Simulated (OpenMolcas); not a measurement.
# Multiconfigurational calculation for V⁴⁺

- system: V⁴⁺, among 6 point charges of −2.2 e at 1.97 Å, octahedron (Oh), whose field is part of the energies.
- method: state-averaged SS-CASPT2, IPEA shift 0.25, imaginary shift 0.1 hartree, closed shells 3s 3p correlated, active space 1 electron in the shell 3d, basis ANO-RCC-VDZP, DKH2 scalar Hamiltonian, spin-orbit coupling by RASSI with atomic mean-field integrals (OpenMolcas)

Input:
```
&GATEWAY
Coord
1

V 0.0 0.0 0.0
Basis=ANO-RCC-VDZP
Group=XYZ
NoMove
AngMom=0.0 0.0 0.0
AMFI
XField
3 Angstrom 0
1.970000 0.000000 0.000000 -2.200000
0.000000 1.970000 0.000000 -2.200000
0.000000 0.000000 1.970000 -2.200000
&SEWARD
&RASSCF
FileOrb=start.orb
Symmetry=1
Spin=2
nActEl=1 0 0
Inactive=3 6
Ras2=5 0
CIRoot=5 5 1
SDav=5
CIMx=300
Iter=120 100
PrWF=0.3
OrbListing=Nothing
MaxOrb=0
>>> COPY $Project.JobIph JOB001
&RASSI
NrOfJobIphs=1 5
1 2 3 4 5
IphNames
JOB001
EJob
SpinOrbit
DIPRint=1.0
SOCoupling=1000.0
Subsets=2
Property=9
'ANGMOM' 1 'ANGMOM' 2 'ANGMOM' 3 'MLTPL  1' 1 'MLTPL  1' 2 'MLTPL  1' 3
'AMFI' 1 'AMFI' 2 'AMFI' 3
SOProperty=3
'ANGMOM' 1 'ANGMOM' 2 'ANGMOM' 3
>>> COPY JOB001 $Project.JobIph
&CASPT2
Multistate=5 1 2 3 4 5
NoMult
Frozen=2 3
IPEA=0.25
Imaginary=0.1
MaxIter=60
WThr=0.0 0.3 0.05
PrWF=0.5
NoMix
```

The file start.orb holds starting orbitals from an earlier step. A driver script formed the levels outside the program, from RASSI's spin-orbit matrix and the CASPT2 energies (for multi-state variants, the effective Hamiltonian), averaged over the components of each term or state. The log and the time are those of the CASPT2 step.

Launched with:
```bash
OMP_NUM_THREADS=1 MOLCAS_MEM=1689 MOLCAS_PROJECT=a pymolcas a.inp > a.log  # once for each step of the input, in one work folder
```

Log (extracts):
```
--- CASPT2 ---
Orbital specifications:
      -----------------------

      Symmetry species                           1   2
                                                ag  au
      Frozen orbitals                            2   3
      Inactive orbitals                          1   3
      Active orbitals                            5   0
      Secondary orbitals                         7  13
      Deleted orbitals                           0   0
      Number of basis functions                 15  19
Type of calculation                        SS-CASPT2
      Fock operator                              state-specific
      IPEA shift                                 0.25
      Real shift                                 0.00
      Imaginary shift                            0.10
      The input orbitals will be transformed to quasi-canonical
Reference energy:        -958.8802378831
      E2 (Non-variational):      -0.1940435560
      Shift correction:          -0.0000672573
      E2 (Variational):          -0.1941108133
      Total energy:            -959.0743486963
      Residual norm:              0.0000002778
      Reference weight:           0.96608
      Contributions to the CASPT2 correlation energy
      Active & Virtual Only:         -0.0000000000
      One Inactive Excited:          -0.0367091528
      Two Inactive Excited:          -0.1573344032
Reference energy:        -958.8802378830
      E2 (Non-variational):      -0.1940390077
      Shift correction:          -0.0000672503
      E2 (Variational):          -0.1941062580
      Total energy:            -959.0743441410
      Residual norm:              0.0000002746
      Reference weight:           0.96608
      Contributions to the CASPT2 correlation energy
      Active & Virtual Only:         -0.0000000000
      One Inactive Excited:          -0.0367054932
      Two Inactive Excited:          -0.1573335144
::    CASPT2 Root  1     Total energy:   -959.07434870
::    CASPT2 Root  2     Total energy:   -959.07434414
::    CASPT2 Root  3     Total energy:   -959.07434419
::    CASPT2 Root  4     Total energy:   -959.05271446
::    CASPT2 Root  5     Total energy:   -959.05281218
```

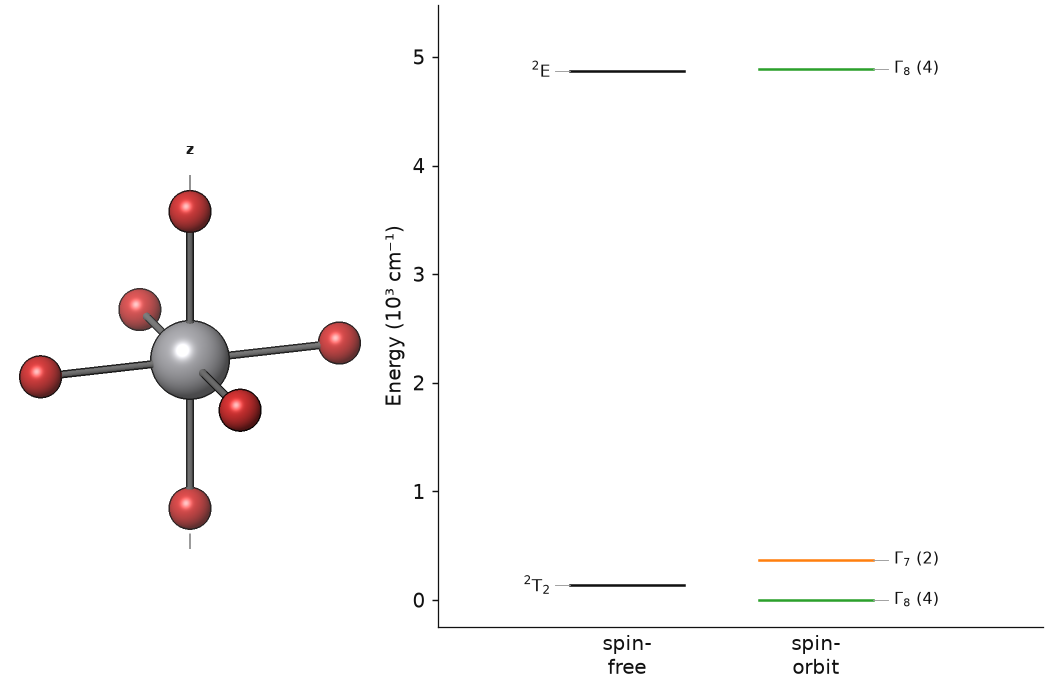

Fig. 1: V⁴⁺ (3d) among 6 point charges of −2.2 e at 1.97 Å, arranged as: octahedron (Oh), with its levels. Labels give the representation in O, Td, D4 or D3 as the site allows (double group for half-integer spin) where it could be assigned and, in brackets, the degeneracy; spin-free states, where drawn, share the zero of the spin-orbit levels. The ground level is Γ₈, 4-fold degenerate, 100 % from states of spin multiplicity 2. The next level lies at 372 cm⁻¹ (Γ₇). The lowest spin-free state is ²T₂, from the free-ion D term; of the same spin there follows at 4,740 cm⁻¹ (²E) above it. A ligand-field fit to the spin-free states gives |10Dq| = 4,740 cm⁻¹.

Key numbers:

```
                                 quantity                                                                 value
                                  outcome                                                             converged
      energy of the lowest spin-free term                                                    −959.07435 hartree
    energy of the lowest spin-orbit level                                                    −959.07496 hartree
                CASPT2 correlation energy                                                       −0.1941 hartree
largest spread among components of a term                                                             21.4 cm⁻¹
                  lowest reference weight                                                                 0.966
                                 hardware  1 thread of Arm Neoverse V2, 24 GiB of memory available, shared host
```

Remarks:

Caveats: point charges lack covalency, field too small at true ligand charges.

The OpenMolcas run behind this took 0.42 s of wall time on one thread of Arm Neoverse V2. The machine was shared with other jobs, which can slow a run.
